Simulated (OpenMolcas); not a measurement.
# O3LYP/ANO-S-VDZ run of BNH6 (SMILES [BH3-][NH3+])

Aim: the energy change on altering one bond length of BNH6 at O3LYP/ANO-S-VDZ, from 2 runs. 

Program for the calculation: OpenMolcas 26.06.

## Step 1: The structure to begin with

BNH6 has 8 atoms, charge 0, and is taken as a singlet. As SMILES, `[BH3-][NH3+]`. Geometry: relaxed at PBE0-D4/def2-TZVP.

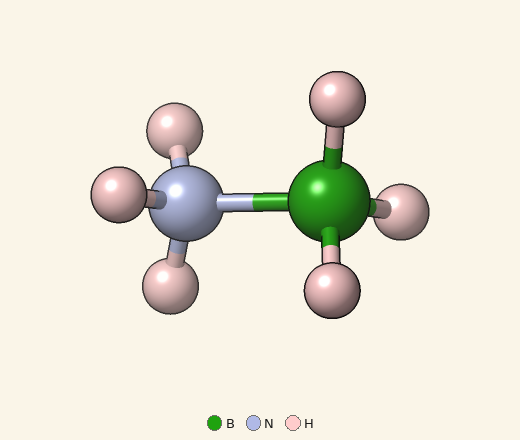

The structure, seen from a chosen angle (boron green, nitrogen light blue, hydrogen pink).

## Step 2: A single-point energy at O3LYP/ANO-S-VDZ

The input, input.xyz:

```xyz
8

B     -0.191300     0.250800    -0.775400
N      0.206500    -0.255100     0.731700
H     -0.078200    -0.728400    -1.481000
H     -1.332600     0.649700    -0.687200
H      0.604400     1.126600    -1.038400
H      0.140800     0.507000     1.398700
H      1.156600    -0.611300     0.755300
H     -0.414000    -0.996500     1.040500
```

The input, job.inp:

```
>>> EXPORT MOLCAS_PRINT=2
&GATEWAY
Coord
input.xyz
Basis
ANO-S-VDZ
Group
NoSym
&SEWARD
&SCF
KSDFT
O3LYP
PrOrbitals
1 1
```

On the command line:

```console
export MOLCAS_MEM=1860
pymolcas job.inp > job.log
```

Log:

```text
--- Start Module: gateway ---

                                              &GATEWAY

                       available to each process: 1.9 GB of memory, 1 thread

++    Symmetry information:
      ---------------------

                    Character Table for C1

                             E
                    a        1  x, y, xy, Rz, z, xz, Ry, yz, Rx, I
--

++    Basis set information:
      ----------------------

      Basis set label: B.ANO-S...3S2P.

      Electronic valence basis set:
      ------------------
      Associated Effective Charge   5.000000 au
      Associated Actual Charge      5.000000 au
      Nuclear Model: Point charge

      Shell  nPrim  nBasis  Cartesian Spherical Contaminant
         s      10       3        X
         p       6       2        X

      Basis set label: N.ANO-S...3S2P.

      Electronic valence basis set:
      ------------------
      Associated Effective Charge   7.000000 au
      Associated Actual Charge      7.000000 au
      Nuclear Model: Point charge

      Shell  nPrim  nBasis  Cartesian Spherical Contaminant
         s      10       3        X
         p       6       2        X

      Basis set label: H.ANO-S...2S.

      Electronic valence basis set:
      ------------------
      Associated Effective Charge   1.000000 au
      Associated Actual Charge      1.000000 au
      Nuclear Model: Point charge

      Shell  nPrim  nBasis  Cartesian Spherical Contaminant
         s       7       2        X
--

++    Molecular structure info:
      -------------------------

                    ************************************************
                    **** Cartesian Coordinates / bohr, angstrom ****
                    ************************************************

     Center  Label                x              y              z                     x              y              z
        1      B1              -0.361505       0.473943      -1.465294             -0.191300       0.250800      -0.775400
        2      N2               0.390228      -0.482069       1.382713              0.206500      -0.255100       0.731700
        3      H3              -0.147777      -1.376477      -2.798684             -0.078200      -0.728400      -1.481000
        4      H4              -2.518249       1.227755      -1.298620             -1.332600       0.649700      -0.687200
        5      H5               1.142150       2.128965      -1.962292              0.604400       1.126600      -1.038400
        6      H6               0.266073       0.958091       2.643160              0.140800       0.507000       1.398700
        7      H7               2.185657      -1.155190       1.427310              1.156600      -0.611300       0.755300
        8      H8              -0.782347      -1.883112       1.966260             -0.414000      -0.996500       1.040500

                    ***************************************
                    *    InterNuclear Distances / bohr    *
                    ***************************************

               1 B1            2 N2            3 H3            4 H4            5 H5            6 H6
    1 B1       0.000000
    2 N2       3.096805        0.000000
    3 H3       2.290778        4.309698        0.000000
    4 H4       2.290755        4.309557        3.827709        0.000000
    5 H5       2.290651        4.309518        3.827739        3.827684        0.000000
    6 H6       4.184214        1.917864        5.935920        4.833508        4.832043        0.000000
    7 H7       4.184407        1.917979        4.832485        5.935980        4.833630        3.103071
    8 H8       4.184301        1.917911        4.833638        4.832214        5.935821        3.103194

               7 H7            8 H8
    7 H7       0.000000
    8 H8       3.103125        0.000000

                    *******************************************
                    *    InterNuclear Distances / angstrom    *
                    *******************************************

               1 B1            2 N2            3 H3            4 H4            5 H5            6 H6
    1 B1       0.000000
    2 N2       1.638759        0.000000
    3 H3       1.212228        2.280594        0.000000
    4 H4       1.212215        2.280519        2.025536        0.000000
    5 H5       1.212161        2.280498        2.025552        2.025523        0.000000
    6 H6       2.214191        1.014890        3.141154        2.557782        2.557007        0.000000
    7 H7       2.214293        1.014951        2.557241        3.141185        2.557847        1.642074
    8 H8       2.214237        1.014915        2.557851        2.557098        3.141101        1.642140

               7 H7            8 H8
    7 H7       0.000000
    8 H8       1.642103        0.000000

                    **************************************
                    *    Valence Bond Angles / degree    *
                    **************************************
                          Atom centers                 Phi
                      3 H3       1 B1       4 H4       113.33
                      3 H3       1 B1       5 H5       113.33
                      4 H4       1 B1       5 H5       113.33
                      6 H6       2 N2       7 H7       107.99
                      6 H6       2 N2       8 H8       108.00
                      7 H7       2 N2       8 H8       107.99
--

            Nuclear Potential Energy             40.75456277 au

--- Stop Module: gateway /rc=_RC_ALL_IS_WELL_ ---

--- Start Module: seward ---

                                              &SEWARD

                       available to each process: 1.9 GB of memory, 1 thread

               SEWARD will generate:
                  Multipole Moment integrals up to order  2
                  Kinetic Energy integrals
                  Nuclear Attraction integrals (point charge)
                  One-Electron Hamiltonian integrals
                  Velocity integrals
                  Orbital angular momentum around (  0.0525  -0.0526   0.1033 )
                  Velocity quadrupole around (  0.0525  -0.0526   0.1033 )
                  Two-Electron Repulsion integrals

                   Integrals are discarded if absolute value <: 1.00E-14
                   Integral cutoff threshold is set to       <: 1.00E-16

            Nuclear Potential Energy             40.75456277 au

      Basis set specifications :
      Symmetry species         a
      Basis functions           30

--- Stop Module: seward /rc=_RC_ALL_IS_WELL_ ---

--- Start Module: scf ---

                                                &SCF

                       available to each process: 1.9 GB of memory, 1 thread

 ###############################################################################
 ###     Minimized-density-differences option turned off!                    ###
 ###############################################################################
++    Input section:
      --------------

      Header of the integral files:

      Cartesian coordinates in angstrom:
      -----------------------------------------------------
      No.  Label        X            Y            Z
      -----------------------------------------------------
       1   B1        -0.19130000   0.25080000  -0.77540000
       2   N2         0.20650000  -0.25510000   0.73170000
       3   H3        -0.07820000  -0.72840000  -1.48100000
       4   H4        -1.33260000   0.64970000  -0.68720000
       5   H5         0.60440000   1.12660000  -1.03840000
       6   H6         0.14080000   0.50700000   1.39870000
       7   H7         1.15660000  -0.61130000   0.75530000
       8   H8        -0.41400000  -0.99650000   1.04050000
      -----------------------------------------------------
      Nuclear repulsion energy =   40.75456277
--

++    Orbital specifications:
      -----------------------

      Symmetry species               1
                                     a
      Frozen orbitals                0
      Occupied orbitals              9
      Secondary orbitals            21
      Deleted orbitals               0
      Total number of orbitals      30
      Number of basis functions     30
--

      Molecular charge                           0.000

      Numerical integration parameters
      --------------------------------
      Radial quadrature type:                         MHL
      Size of radial grid:                            75
      Lebedev angular grid:                           29
      Angular grid pruned with the crowding factor:  3.00E+00
                                 and fading factor:  6.00E+00
      Screening threshold for integral computation:   1.00E-11
      Radial quadrature accuracy:                     1.00E-25
      Maximum batch size:                             128
      AO values are stored on disk
      The same grid will be used for all iterations.

      DFT functional specifications
      -----------------------------
      Using Libxc version: 6.2.2
      Please cite the following reference:
      S. Lehtola, C. Steigemann, M. J.T. Oliveira, and M. A.L. Marques.,  SoftwareX 7, 1–5 (2018) doi:10.1016/j.softx.2017.11.002

      * O3LYP
        - W.-M. Hoe, A. J. Cohen, and N. C. Handy.,  Chem. Phys. Lett. 341, 319–328 (2001) doi:10.1016/S0009-2614(01)00581-4
        - A. J. Cohen and N. C. Handy.,  Mol. Phys. 99, 607 (2001) doi:10.1080/00268970010023435

++    Optimization specifications:
      ----------------------------

      SCF Algorithm: Conventional
      D(i)-D(i-1) density differences are used
      Number of density matrices in core                 5
      Maximum number of NDDO SCF iterations            400
      Maximum number of HF SCF iterations              400
      Threshold for SCF energy change             1.00E-09
      Threshold for density matrix                1.00E-04
      Threshold for Fock matrix                   1.50E-04
      Threshold for linear dependence             1.00E-09
      Threshold at which DIIS is turned on        1.50E-01
      Maximum depth in the DIIS procedure                5
      Maximum depth in the BFGS Hessian update          30
      Threshold at which QNR/C2DIIS is turned on  7.50E-02
      Threshold for Norm(delta) (QNR/C2DIIS)      1.00E-03
      All orbitals punched on: SCFORB
--

      Input vectors read from INPORB
      Orbital file label: *Guess orbitals

++ Convergence information
                                   O3LYP      iterations: Energy and convergence statistics

Iter     Tot. O3LYP      One-elec.       Two-elec.     Energy      Max Dij or  Max Fij      DNorm      TNorm      AccCon     Time
         Energy          Energy          Energy        Change      Delta Norm                                                in Sec.
   1   -82.830997762  -198.301501967    74.715941432   0.00E+00    4.86E-01*   2.25E-01*    5.26E+00   4.36E+01   None         0.
   2   -82.965517403  -206.570973772    82.850893596  -1.35E-01*   1.77E-01*   9.30E-02*    2.72E+00   4.56E+01   EDIIS        0.
   3   -83.095636952  -200.383790954    76.533591228  -1.30E-01*   8.37E-02*   4.70E-02*    1.34E+00   4.41E+01   EDIIS        0.
   4   -83.141542338  -203.605059283    79.708954171  -4.59E-02*   3.54E-02*   1.78E-02*    5.06E-01   4.48E+01   c2DIIS       0.
   5   -83.158128315  -202.730856766    78.818165677  -1.66E-02*   3.79E-02*   8.68E-03*    2.23E-01   4.46E+01   QNRc2DIIS    0.
   6   -83.158181500  -202.563977751    78.651233478  -5.32E-05*   1.85E-02*   7.84E-03*    2.07E-01   4.46E+01   QNRc2DIIS    0.
   7   -83.158911970  -202.614980776    78.701506032  -7.30E-04*   1.21E-03*   7.05E-04*    9.86E-02   4.46E+01   QNRc2DIIS    0.
   8   -83.158916696  -202.634596526    78.721117057  -4.73E-06*   1.17E-04    3.15E-05     5.56E-03   4.46E+01   QNRc2DIIS    0.
   9   -83.158916722  -202.633756726    78.720277230  -2.63E-08*   3.95E-05    8.50E-06     7.03E-04   4.46E+01   QNRc2DIIS    0.
  10   -83.158916723  -202.633676851    78.720197355  -1.07E-09*   7.58E-06    2.16E-06     3.41E-04   4.46E+01   QNRc2DIIS    0.
  11   -83.158916723  -202.633700777    78.720221281  -6.76E-11    1.15E-07    4.75E-08     6.34E-05   4.46E+01   QNRc2DIIS    0.

       Convergence after  11 Iterations
--

 *****************************************************************************************************************************
 *                                             SCF/KS-DFT Program, Final results                                             *
 *                                                       Final Results                                                       *
 *****************************************************************************************************************************

::    Total KS-DFT energy                             -83.1589167232
      One-electron energy                            -202.6337007770
      Two-electron energy                              78.7202212806
      Nuclear repulsion energy                         40.7545627733
      Kinetic energy (interpolated)                    82.7360149170
      Virial theorem                                    1.0051114597
      Total spin, S(S+1)                                0.0000000000
      Total spin, S                                     0.0000000000
      Max non-diagonal density matrix element           0.0000000790
      Max non-diagonal Fock matrix element              0.0000000114

      All orbitals with orbital energies smaller than  E(LUMO)+0.5 are printed

++    Molecular orbitals:
      -------------------

      Title: RKS-DFT orbitals

      Molecular orbitals for symmetry species 1: a

          Orbital            1         2         3         4         5         6         7         8         9        10
          Energy          -14.2669   -6.5965   -0.9417   -0.5488   -0.5488   -0.5018   -0.3371   -0.2560   -0.2560   -0.0395
          Occ. No.          2.0000    2.0000    2.0000    2.0000    2.0000    2.0000    2.0000    2.0000    2.0000    0.0000

          Orbital           11        12        13        14        15        16        17        18        19        20
          Energy            0.0379    0.0379    0.0694    0.1451    0.1451    0.1525    0.2051    0.2051    0.2326    0.2756
          Occ. No.          0.0000    0.0000    0.0000    0.0000    0.0000    0.0000    0.0000    0.0000    0.0000    0.0000

          Orbital           21        22
          Energy            0.2757    0.3200
          Occ. No.          0.0000    0.0000

--

++    Molecular charges:
      ------------------

      Mulliken charges per centre and basis function type
      ---------------------------------------------------

                B1      N2      H3      H4      H5      H6      H7      H8
      1s       1.9979  1.9985  0.9389  0.9389  0.9388  0.5523  0.5523  0.5523
      2s       0.9731  1.5123  0.0198  0.0198  0.0198  0.0778  0.0778  0.0778
      2px      1.0112  1.3034  0.0000  0.0000  0.0000  0.0000  0.0000  0.0000
      2pz      0.5072  1.5001  0.0000  0.0000  0.0000  0.0000  0.0000  0.0000
      2py      0.9879  1.3125  0.0000  0.0000  0.0000  0.0000  0.0000  0.0000
      3s      -0.0087 -0.0215  0.0000  0.0000  0.0000  0.0000  0.0000  0.0000
      3px      0.0277  0.0076  0.0000  0.0000  0.0000  0.0000  0.0000  0.0000
      3pz      0.0881 -0.0013  0.0000  0.0000  0.0000  0.0000  0.0000  0.0000
      3py      0.0305  0.0072  0.0000  0.0000  0.0000  0.0000  0.0000  0.0000
      Total    5.6149  7.6189  0.9586  0.9587  0.9586  0.6301  0.6301  0.6301

      N-E     -0.6149 -0.6189  0.0414  0.0413  0.0414  0.3699  0.3699  0.3699

      Total electronic charge=   18.000000

      Total            charge=   -0.000000
--

++    Static properties:
      ------------------

      LoProp Charges per center

                   B1       N2       H3       H4       H5       H6       H7       H8
      Nuclear      5.0000   7.0000   1.0000   1.0000   1.0000   1.0000   1.0000   1.0000
      Electronic  -5.4208  -7.3849  -1.0084  -1.0084  -1.0084  -0.7230  -0.7231  -0.7230

      Total       -0.4208  -0.3849  -0.0084  -0.0084  -0.0084   0.2770   0.2769   0.2770
--

++    Natural Bond Order analysis
      ---------------------------
      Based on LoProp computed density
      -------------------------------------------------------------------------------------
      Atom A       Atom B       Bond Order
      -------------------------------------------------------------------------------------
      NBO located      1.002 non-bonded electrons on atom B1
      NBO located      1.005 non-bonded electrons on atom N2
      NBO located      0.969 non-bonded electrons on atom N2
      The remaining    8.280 electrons are to be considered as diffuse
--

++    Molecular properties:
      ---------------------

      Charge (e):
                      =   -0.0000
      Dipole Moment (debye):
      Origin of the operator (angstrom)=    0.0278   -0.0278    0.0546
                   X=  1.4350E+00               Y= -1.8245E+00               Z=  5.4356E+00           Total=  5.9105E+00
      Quadrupole Moment (debye*angstrom):
      Origin of the operator (angstrom)=    0.0278   -0.0278    0.0546
                  XX= -1.6253E+01              XY=  5.8614E-02              XZ= -1.7417E-01              YY= -1.6281E+01
                  YZ=  2.2145E-01              ZZ= -1.6867E+01
      In traceless form (debye*angstrom)
                  XX=  3.2119E-01              XY=  8.7922E-02              XZ= -2.6125E-01              YY=  2.7899E-01
                  YZ=  3.3217E-01              ZZ= -6.0018E-01
--

--- Stop Module: scf /rc=_RC_ALL_IS_WELL_ ---
--- Module scf spent 2 seconds ---

.##################.
.# Happy landing! #.
.##################.

    Timing: Wall=3.51 User=2.71 System=0.79
```

Wall time 3.9 s (1 thread of Arm Neoverse V1, shared host); peak memory 0.37 GiB.

[end of part 1 of 2]
